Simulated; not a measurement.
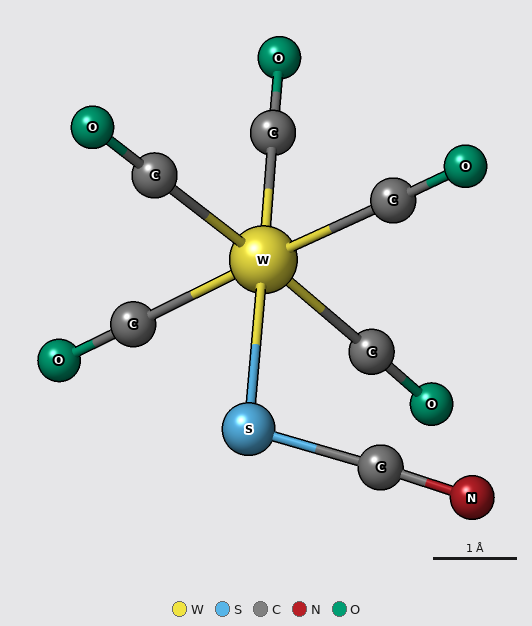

*The structure as given in the input (ball-and-stick view, seen at a tilt). Sticks mark near contacts.*

Bond lengths as drawn: C–N 1.19 Å, C–O 1.16 to 1.18 Å, C–S 1.68 Å, C–W 1.99 to 2.07 Å and S–W 2.66 Å.

# C$_{6}$NO$_{5}$SW: geometry relaxation

The run: geometry relaxation of C$_{6}$NO$_{5}$SW, multiplicity 2. Method and program: UKS PBE-D4/def2-SVP.

The geometry: PBE-D4/def2-SVP start. Figures and captions count atoms from 1; the log counts them from 0 in places.

## What the program printed
```
Functional definition: PBE
  name "PBE"
  cite "Perdew, Burke & Ernzerhof, Phys. Rev. Lett. 77, 3865 (1996) doi:10.1103/PhysRevLett.77.3865"
  parent pbe
  parameter kappa = 0.804
  parameter beta = 0.06672455060314922
  exchange = pbe_x(kappa = kappa, mu = beta*pi^2/3)
  correlation = pbe_c(beta = beta)
these checks for a lower state are left out or cut short: stability, starts, cluster_reference, orbital_swaps, neighbouring_geometries, increment
2347 factors; their error is unknown
mean field evaluation 1: about -30555.3639 eV, gradient 5.9e1 eV
mean field evaluation 2: about -30409.4527 eV, gradient 1.7e2 eV
mean field evaluation 4: about -30563.3944 eV, gradient 4.0e1 eV
mean field evaluation 8: about -30571.0927 eV, gradient 2.2e0 eV
mean field evaluation 16: about -30571.0161 eV, gradient 8.5e-2 eV
mean field -30571.01615133 eV, -1123.4641217824 hartree, gradient 9.3e-6 eV, S^2 0.752547; 0 other end points of the search recorded, 0 dependent functions left out
the calculation of the forces begins
reference -30571.01621354 eV, -1123.4641240686 hartree; 57, 56 occupied and 161, 162 virtual orbitals, 2347 factors
relax step   1: F+E_penalty+E_count = -30571.67241663 eV  Δ(F+E_penalty+E_count) = +0.000e0 eV  max|allowed force component| = 2.027e0 eV/Å  Δτ_max = 0.0000 Å  (27 SCF iters, accepted)
these checks for a lower state are left out or cut short: stability, starts, cluster_reference, orbital_swaps, neighbouring_geometries, increment
2347 factors; their error is unknown
mean field evaluation 32: about -30571.0857 eV, gradient 2.4e0 eV
mean field -30571.07624653 eV, -1123.4663302401 hartree, gradient 2.4e-6 eV, S^2 0.752232; 0 other end points of the search recorded, 0 dependent functions left out
the calculation of the forces begins
reference -30571.07630862 eV, -1123.4663325220 hartree; 57, 56 occupied and 161, 162 virtual orbitals, 2347 factors
relax step   2: F+E_penalty+E_count = -30571.74869623 eV  Δ(F+E_penalty+E_count) = -7.628e-2 eV  max|allowed force component| = 1.199e0 eV/Å  Δτ_max = 0.1931 Å  (31 SCF iters, accepted)
these checks for a lower state are left out or cut short: stability, starts, cluster_reference, orbital_swaps, neighbouring_geometries, increment
2347 factors; their error is unknown
mean field -30571.16921396 eV, -1123.4697467304 hartree, gradient 2.4e-6 eV, S^2 0.752307; 0 other end points of the search recorded, 0 dependent functions left out
the calculation of the forces begins
reference -30571.16927582 eV, -1123.4697490034 hartree; 57, 56 occupied and 161, 162 virtual orbitals, 2347 factors
relax step   3: F+E_penalty+E_count = -30571.82865701 eV  Δ(F+E_penalty+E_count) = -7.996e-2 eV  max|allowed force component| = 2.550e-1 eV/Å  Δτ_max = 0.1160 Å  (32 SCF iters, accepted)
these checks for a lower state are left out or cut short: stability, starts, cluster_reference, orbital_swaps, neighbouring_geometries, increment
2347 factors; their error is unknown
mean field -30571.16544954 eV, -1123.4696083902 hartree, gradient 1.7e-6 eV, S^2 0.752287; 0 other end points of the search recorded, 0 dependent functions left out
the calculation of the forces begins
reference -30571.16551151 eV, -1123.4696106676 hartree; 57, 56 occupied and 161, 162 virtual orbitals, 2347 factors
relax step   4: F+E_penalty+E_count = -30571.82939562 eV  Δ(F+E_penalty+E_count) = -7.386e-4 eV  max|allowed force component| = 1.632e-1 eV/Å  Δτ_max = 0.1015 Å  (27 SCF iters, accepted)
these checks for a lower state are left out or cut short: stability, starts, cluster_reference, orbital_swaps, neighbouring_geometries, increment
2347 factors; their error is unknown
mean field -30571.17114702 eV, -1123.4698177688 hartree, gradient 2.4e-6 eV, S^2 0.752301; 0 other end points of the search recorded, 0 dependent functions left out
the calculation of the forces begins
reference -30571.17120897 eV, -1123.4698200455 hartree; 57, 56 occupied and 161, 162 virtual orbitals, 2347 factors
relax step   5: F+E_penalty+E_count = -30571.83300191 eV  Δ(F+E_penalty+E_count) = -3.606e-3 eV  max|allowed force component| = 4.483e-2 eV/Å  Δτ_max = 0.0538 Å  (25 SCF iters, accepted)
these checks for a lower state are left out or cut short: stability, starts, cluster_reference, orbital_swaps, neighbouring_geometries, increment
2347 factors; their error is unknown
mean field evaluation 64: about -30571.1712 eV, gradient 4.3e-5 eV
mean field -30571.17118303 eV, -1123.4698190921 hartree, gradient 1.7e-6 eV, S^2 0.752296; 0 other end points of the search recorded, 0 dependent functions left out
the calculation of the forces begins
reference -30571.17124498 eV, -1123.4698213690 hartree; 57, 56 occupied and 161, 162 virtual orbitals, 2347 factors
relax step   6: F+E_penalty+E_count = -30571.83317376 eV  Δ(F+E_penalty+E_count) = -1.718e-4 eV  max|allowed force component| = 3.327e-2 eV/Å  Δτ_max = 0.0059 Å  (24 SCF iters, accepted)
these checks for a lower state are left out or cut short: stability, starts, cluster_reference, orbital_swaps, neighbouring_geometries, increment
2347 factors; their error is unknown
mean field -30571.17098887 eV, -1123.4698119571 hartree, gradient 1.7e-6 eV, S^2 0.752291; 0 other end points of the search recorded, 0 dependent functions left out
the calculation of the forces begins
reference -30571.17105083 eV, -1123.4698142342 hartree; 57, 56 occupied and 161, 162 virtual orbitals, 2347 factors
relax step   7: F+E_penalty+E_count = -30571.83335440 eV  Δ(F+E_penalty+E_count) = -1.806e-4 eV  max|allowed force component| = 2.237e-2 eV/Å  Δτ_max = 0.0146 Å  (24 SCF iters, accepted)
```

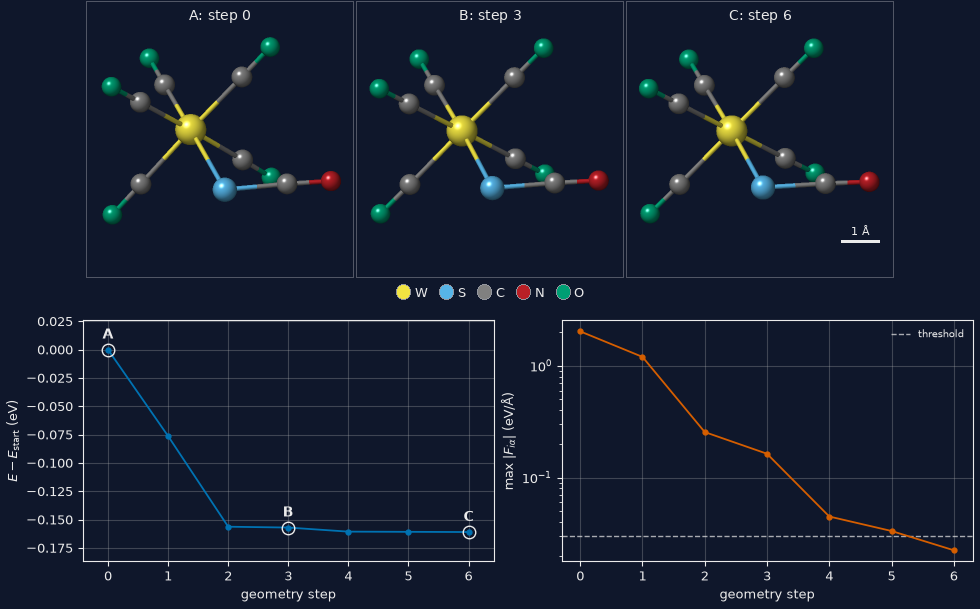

*Frames of the relaxation (ball-and-stick view, seen at a tilt) above the curves, on which the letters mark them (the first geometry is step 0 here and step 1 in the log).*

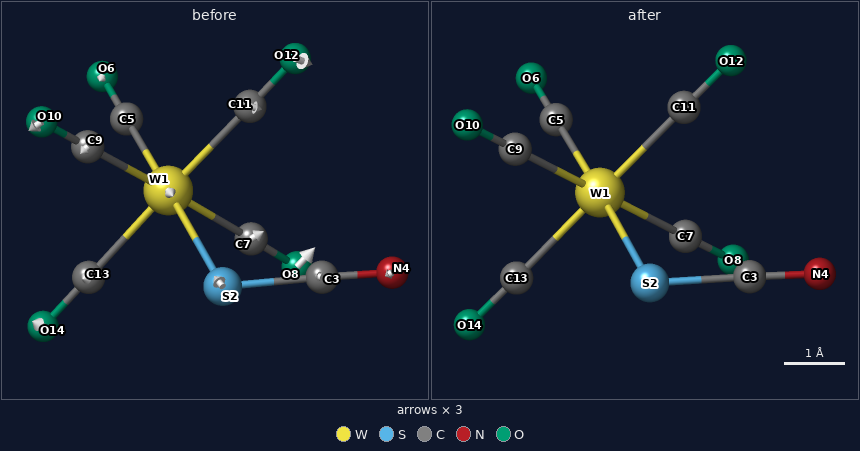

*Before (left) and after (right) the relaxation, at one scale (ball-and-stick view, seen at a tilt). The white arrows give the displacements, magnified 3 times.*

The atom that moves furthest after the best rigid fit is O8 (0.15 Å). By element the largest moves are O 0.15 Å, S 0.09 Å, C 0.09 Å, W 0.06 Å, N 0.05 Å. Distances before and after: W1–S2 2.656 → 2.500 Å, W1–C5 1.989 → 2.041 Å, W1–C13 2.054 → 2.078 Å, W1–C7 2.067 → 2.085 Å. Among the angles that change: C7–W1–C11 90.3° → 86.3°, C7–W1–C13 90.0° → 93.6°, C9–W1–C13 89.7° → 86.6°. Over 6 geometry steps the energy falls by 0.161 eV. The largest force component goes from 2 to 0.022 eV/Å. (Atoms are counted from 1 in the order of the input.)

```
Total energy: -30571.83341636 eV, -1123.4941557183 hartree
Atom 0 at    -0.213114    -0.221027    -0.249833 Å, force     0.000764    -0.000150     0.001249 eV/Å
Atom 1 at    -0.225139    -0.190395     2.250365 Å, force     0.002549     0.004280    -0.005621 eV/Å
Atom 2 at     0.913753     0.977515     2.679966 Å, force    -0.021968    -0.022373     0.014757 eV/Å
Atom 3 at     1.703927     1.789022     3.018312 Å, force     0.017757     0.017206    -0.007229 eV/Å
Atom 4 at    -0.240722    -0.287458    -2.289647 Å, force    -0.001997    -0.001944     0.008729 eV/Å
Atom 5 at    -0.253818    -0.323030    -3.449517 Å, force     0.000810     0.000728    -0.012412 eV/Å
Atom 6 at     1.870788    -0.147692    -0.253012 Å, force     0.007785     0.000781    -0.000086 eV/Å
Atom 7 at     3.023973    -0.095785    -0.251614 Å, force    -0.006354    -0.000541    -0.000298 eV/Å
Atom 8 at    -2.290196    -0.289655    -0.234165 Å, force     0.000024    -0.001295     0.001337 eV/Å
Atom 9 at    -3.445481    -0.339636    -0.241123 Å, force     0.000704     0.001164    -0.000738 eV/Å
Atom 10 at    -0.153614     1.862718    -0.289741 Å, force     0.000257     0.007392    -0.000828 eV/Å
Atom 11 at    -0.109597     3.016081    -0.308929 Å, force    -0.000530    -0.005433     0.000526 eV/Å
Atom 12 at    -0.269040    -2.297541    -0.197144 Å, force    -0.000809     0.000246     0.001230 eV/Å
Atom 13 at    -0.311712    -3.453106    -0.183906 Å, force     0.001008    -0.000062    -0.000616 eV/Å
Dipole moment:    -0.334410    -0.348738    -0.469683 e Å
Checks for a lower state left out: stability, starts, cluster_reference, orbital_swaps, neighbouring_geometries, increment
```

## Trajectory as extended XYZ (Å, eV, eV/Å), 7 frames, from step=1 to step=7
```
14
Properties=species:S:1:pos:R:3:forces:R:3 step=1 energy=-30571.67242
W    -0.2156   -0.2294   -0.3135    0.1185   0.1491   1.6913
S    -0.2051   -0.1829    2.3421    0.0591   0.0559  -0.7902
C     0.9276    1.0061    2.7158    0.0655   0.0653   0.0306
N     1.7161    1.8348    3.0284   -0.1563  -0.1649  -0.0886
C    -0.2340   -0.2780   -2.3019   -0.0160  -0.0484  -2.0268
O    -0.2390   -0.3006   -3.4790    0.0035   0.0248   1.4187
C     1.8508   -0.2300   -0.2633    1.3397   0.1048  -0.0924
O     3.0140   -0.2461   -0.2345   -0.9643   0.0237   0.0198
C    -2.2694   -0.2372   -0.2542   -1.5734  -0.1683  -0.0425
O    -3.4367   -0.2448   -0.2247    1.1367   0.0245  -0.0072
C    -0.2253    1.8380   -0.3012    0.1011   1.3080  -0.1130
O    -0.2463    3.0013   -0.2974    0.0262  -0.9504   0.0417
C    -0.2167   -2.2820   -0.2289   -0.1601  -1.5583  -0.0222
O    -0.2203   -3.4491   -0.1877    0.0198   1.1342  -0.0191
14
Properties=species:S:1:pos:R:3:forces:R:3 step=2 energy=-30571.74870
W    -0.2058   -0.2177   -0.2357   -0.0393  -0.0499  -0.6787
S    -0.2246   -0.1999    2.1508   -0.0770  -0.0587   1.1986
C     0.8985    0.9733    2.5967    0.2963   0.3061   0.3117
N     1.6783    1.7890    2.9580   -0.1865  -0.1959  -0.1333
C    -0.2297   -0.2734   -2.2538   -0.0083  -0.0235  -0.9367
O    -0.2382   -0.3001   -3.4180   -0.0002   0.0045   0.2920
C     1.8846   -0.1685   -0.2349    0.1196  -0.0327   0.0026
O     3.0399   -0.1610   -0.2196   -0.1733   0.0348  -0.0215
C    -2.2866   -0.2810   -0.2206   -0.1531   0.0525   0.0195
O    -3.4442   -0.3080   -0.2107    0.2010  -0.0318  -0.0303
C    -0.1656    1.8719   -0.2699   -0.0357   0.1175  -0.0044
O    -0.1633    3.0273   -0.2779    0.0356  -0.1666  -0.0146
C    -0.2605   -2.2972   -0.1933    0.0533  -0.1511   0.0271
O    -0.2829   -3.4548   -0.1711   -0.0322   0.1948  -0.0320
14
Properties=species:S:1:pos:R:3:forces:R:3 step=3 energy=-30571.82866
W    -0.2109   -0.2217   -0.2530    0.0737   0.0735  -0.2550
S    -0.2068   -0.1781    2.2325   -0.0668  -0.0641   0.1220
C     0.9160    0.9886    2.7007    0.0506   0.0490  -0.0119
N     1.6941    1.7981    3.0726   -0.0269  -0.0287  -0.0295
C    -0.2419   -0.2871   -2.2970   -0.0274  -0.0316  -0.1256
O    -0.2557   -0.3204   -3.4586    0.0114   0.0150   0.1751
C     1.8782   -0.1583   -0.2649   -0.0798  -0.0474   0.0440
O     3.0321   -0.1328   -0.2611    0.0065   0.0309  -0.0191
C    -2.2909   -0.2895   -0.2351    0.0732   0.0295   0.0675
O    -3.4464   -0.3289   -0.2287   -0.0093  -0.0171  -0.0306
C    -0.1579    1.8665   -0.3008   -0.0484  -0.0788   0.0409
O    -0.1384    3.0203   -0.3200    0.0310   0.0098  -0.0153
C    -0.2689   -2.3006   -0.2039    0.0293   0.0685   0.0659
O    -0.3027   -3.4562   -0.1827   -0.0170  -0.0086  -0.0284
14
Properties=species:S:1:pos:R:3:forces:R:3 step=4 energy=-30571.82940
W    -0.2075   -0.2173   -0.2484   -0.0999  -0.1015   0.0461
S    -0.2400   -0.2094    2.2624    0.0851   0.0875  -0.1371
C     0.9017    0.9705    2.6530    0.0624   0.0643   0.1632
N     1.6938    1.7903    2.9713   -0.0839  -0.0879  -0.0696
C    -0.2382   -0.2836   -2.2902    0.0656   0.0665   0.0199
O    -0.2479   -0.3136   -3.4506   -0.0272  -0.0271   0.0307
C     1.8770   -0.1536   -0.2467    0.0069  -0.0009  -0.0054
O     3.0308   -0.1175   -0.2414   -0.0066   0.0106   0.0003
C    -2.2835   -0.2840   -0.2261   -0.0319   0.0152  -0.0288
O    -3.4392   -0.3289   -0.2292    0.0136  -0.0079   0.0075
C    -0.1554    1.8669   -0.2825   -0.0026   0.0092  -0.0089
O    -0.1259    3.0208   -0.2992    0.0107  -0.0074   0.0031
C    -0.2636   -2.2923   -0.1930    0.0161  -0.0359  -0.0298
O    -0.3021   -3.4482   -0.1795   -0.0082   0.0155   0.0090
14
Properties=species:S:1:pos:R:3:forces:R:3 step=5 energy=-30571.83300
W    -0.2111   -0.2207   -0.2533    0.0090   0.0095   0.0091
S    -0.2230   -0.1921    2.2480    0.0138   0.0164  -0.0172
C     0.9112    0.9799    2.6799    0.0175   0.0167   0.0448
N     1.6974    1.7935    3.0249   -0.0299  -0.0319  -0.0362
C    -0.2398   -0.2855   -2.2941    0.0029   0.0023   0.0055
O    -0.2522   -0.3185   -3.4543   -0.0021  -0.0018   0.0094
C     1.8738   -0.1540   -0.2554   -0.0073  -0.0162  -0.0023
O     3.0274   -0.1159   -0.2519    0.0022   0.0142  -0.0003
C    -2.2878   -0.2870   -0.2314   -0.0025   0.0045  -0.0034
O    -3.4433   -0.3321   -0.2319   -0.0007  -0.0047  -0.0019
C    -0.1562    1.8637   -0.2915   -0.0172  -0.0058  -0.0049
O    -0.1249    3.0174   -0.3098    0.0141   0.0020   0.0022
C    -0.2665   -2.2965   -0.1978    0.0052  -0.0067  -0.0042
O    -0.3051   -3.4522   -0.1813   -0.0048   0.0017  -0.0005
14
Properties=species:S:1:pos:R:3:forces:R:3 step=6 energy=-30571.83317
W    -0.2116   -0.2208   -0.2520    0.0059   0.0059  -0.0037
S    -0.2232   -0.1913    2.2486    0.0092   0.0116  -0.0111
C     0.9122    0.9796    2.6802    0.0005  -0.0005   0.0333
N     1.6993    1.7925    3.0237   -0.0101  -0.0114  -0.0254
C    -0.2401   -0.2861   -2.2924    0.0011   0.0007   0.0104
O    -0.2528   -0.3199   -3.4524   -0.0011  -0.0010  -0.0034
C     1.8729   -0.1523   -0.2549   -0.0045  -0.0109   0.0020
O     3.0264   -0.1102   -0.2520    0.0014   0.0098  -0.0017
C    -2.2885   -0.2880   -0.2326    0.0002   0.0040   0.0028
O    -3.4439   -0.3346   -0.2349   -0.0017  -0.0034  -0.0034
C    -0.1554    1.8634   -0.2912   -0.0118  -0.0034   0.0000
O    -0.1204    3.0170   -0.3098    0.0097   0.0014   0.0002
C    -0.2675   -2.2969   -0.1981    0.0046  -0.0026   0.0022
O    -0.3074   -3.4525   -0.1825   -0.0035  -0.0002  -0.0024
14
Properties=species:S:1:pos:R:3:forces:R:3 step=7 energy=-30571.83335
W    -0.2131   -0.2210   -0.2498    0.0008  -0.0001   0.0012
S    -0.2251   -0.1904    2.2504    0.0025   0.0043  -0.0056
C     0.9138    0.9775    2.6800   -0.0220  -0.0224   0.0148
N     1.7039    1.7890    3.0183    0.0178   0.0172  -0.0072
C    -0.2407   -0.2875   -2.2896   -0.0020  -0.0019   0.0087
O    -0.2538   -0.3230   -3.4495    0.0008   0.0007  -0.0124
C     1.8708   -0.1477   -0.2530    0.0078   0.0008  -0.0001
O     3.0240   -0.0958   -0.2516   -0.0064  -0.0005  -0.0003
C    -2.2902   -0.2897   -0.2342    0.0000  -0.0013   0.0013
O    -3.4455   -0.3396   -0.2411    0.0007   0.0012  -0.0007
C    -0.1536    1.8627   -0.2897    0.0003   0.0074  -0.0008
O    -0.1096    3.0161   -0.3089   -0.0005  -0.0054   0.0005
C    -0.2690   -2.2975   -0.1971   -0.0008   0.0002   0.0012
O    -0.3117   -3.4531   -0.1839    0.0010  -0.0001  -0.0006
```

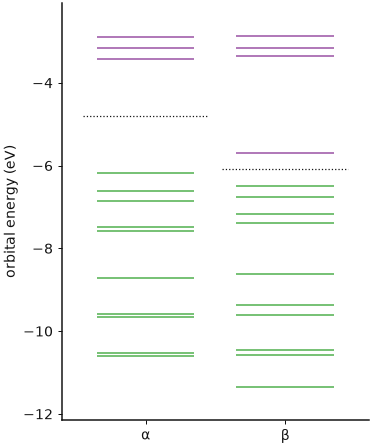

*Orbital energies near the frontier for α and β spins; the dotted line parts filled from empty levels, and levels within 0.02 eV of each other stand side by side.*

α: highest filled −6.17 eV, lowest empty −3.42 eV, 2.75 eV apart; β: highest filled −6.49 eV, lowest empty −5.68 eV, 0.81 eV apart.

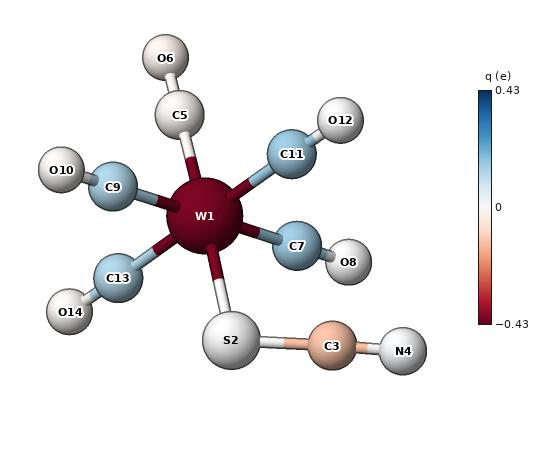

*Mulliken charges, as the colour of each atom (ball-and-stick view, seen at a tilt; atoms are numbered from 1 in the order of the input; Mulliken charges depend strongly on the basis).*

By element: W −0.41, S 0.00, C −0.13 to +0.16, N +0.01 and O −0.02 to 0.00 e.

The run was set up as follows.

## The input
```yaml
crystal:
  periodic: [false, false, false]
  atoms:
    - {symbol: W, position_ang: [-0.215636, -0.229394, -0.313501]}
    - {symbol: S, position_ang: [-0.205133, -0.182946, 2.342136]}
    - {symbol: C, position_ang: [0.927565, 1.006096, 2.715753]}
    - {symbol: N, position_ang: [1.716058, 1.834817, 3.028432]}
    - {symbol: C, position_ang: [-0.234047, -0.277987, -2.301877]}
    - {symbol: O, position_ang: [-0.238958, -0.300578, -3.479035]}
    - {symbol: C, position_ang: [1.850822, -0.230016, -0.263332]}
    - {symbol: O, position_ang: [3.014026, -0.246092, -0.234478]}
    - {symbol: C, position_ang: [-2.269377, -0.237249, -0.254184]}
    - {symbol: O, position_ang: [-3.436737, -0.244816, -0.224675]}
    - {symbol: C, position_ang: [-0.225329, 1.837977, -0.301195]}
    - {symbol: O, position_ang: [-0.246273, 3.001331, -0.297410]}
    - {symbol: C, position_ang: [-0.216704, -2.282002, -0.228943]}
    - {symbol: O, position_ang: [-0.220269, -3.449130, -0.187680]}
basis:
  gaussian: {orbitals: def2-SVP}
magnetization: {spin_polarized: true, initial_magnetization: 1}
hamiltonian: {xc: pbe, dispersion: d4}
scf: {lower_state_search: "off"}
output: {orbitals: {seedname: orbitals}}
relax: {f_tol: 0.03, max_steps: 70}
```

Launched with:
```bash
dft run in.yaml --threads 4 --pin off --events-out ev --progress --plain --max-ram 6963MiB
```

## Key numbers

| quantity | value |
| --- | --- |
| outcome | converged |
| total energy | −30571.8334 eV |
| mean-field energy | −30571.1711 eV |
| dispersion energy | −0.6624 eV |
| ⟨S²⟩ | 0.752 |
| HOMO (either spin) | −6.17 eV |
| LUMO (either spin) | −5.68 eV |
| largest force (length of the vector) at the end | 0.035 eV/Å |
| dipole moment | 3.24 D |
| hardware | 4 threads of Arm Neoverse V1, 23 GiB of memory available, shared host |
| wall time | 46 s (CPU time 2.9 min) |
| peak memory | 0.87 GiB |
